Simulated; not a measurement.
# ε₂ of ZrO₂ by PBEsol, r²SCAN and LDA

ZrO₂ in the tetragonal space group P4₂/nmc, with a = 3.596 Å and c = 5.177 Å. The same cell was run with PBEsol, r²SCAN and LDA on 8 × 8 × 6 k-points with the bands interpolated in between, for independent particles. The plot shows ε₂ for a field across the optic axis.

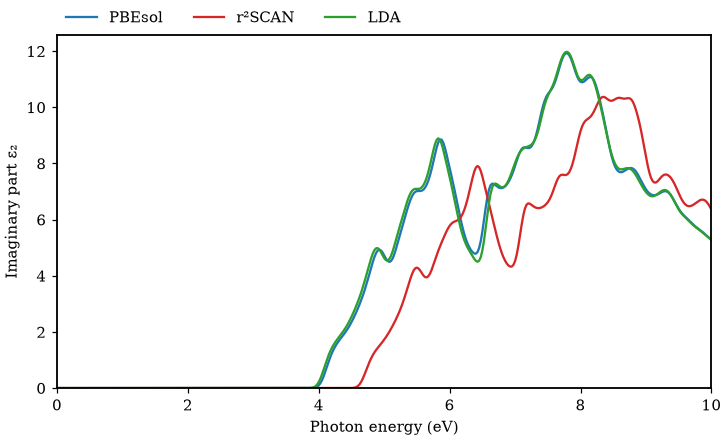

```
functional  smallest vertical gap (eV)  ε∞, field across the optic axis  one peak of ε₂ (eV)
    PBEsol                        4.07                             5.97                  7.8
    r²SCAN                        4.68                             5.28                  8.3
       LDA                        4.03                             6.00                  7.8
```

r²SCAN opens the widest vertical gap, 4.68 eV, 0.65 eV more than LDA, and has the lowest ε∞. Moved up by 0.55 eV, the curve of LDA stays within 14 % of the tallest peak from that of r²SCAN. Excitons are missing, so measured absorption is stronger near its onset. Local fields are left out. All of these functionals as a rule give too small a gap.

As a pure bulk crystal this form is stable only at raised temperature.

Values given without a source come from calculations.

Run times and hardware (SCF, optical response and bands, ZrO2, 6 atoms, k-mesh 6×6×5, dense mesh 8×8×6), all on 4 threads of Arm Neoverse V1, shared host:

| level | cutoff | wall time |
| --- | --- | --- |
| PBEsol | 420 eV | 22 s |
| LDA | 420 eV | 22 s |
| r2SCAN | 500 eV | 42 s |
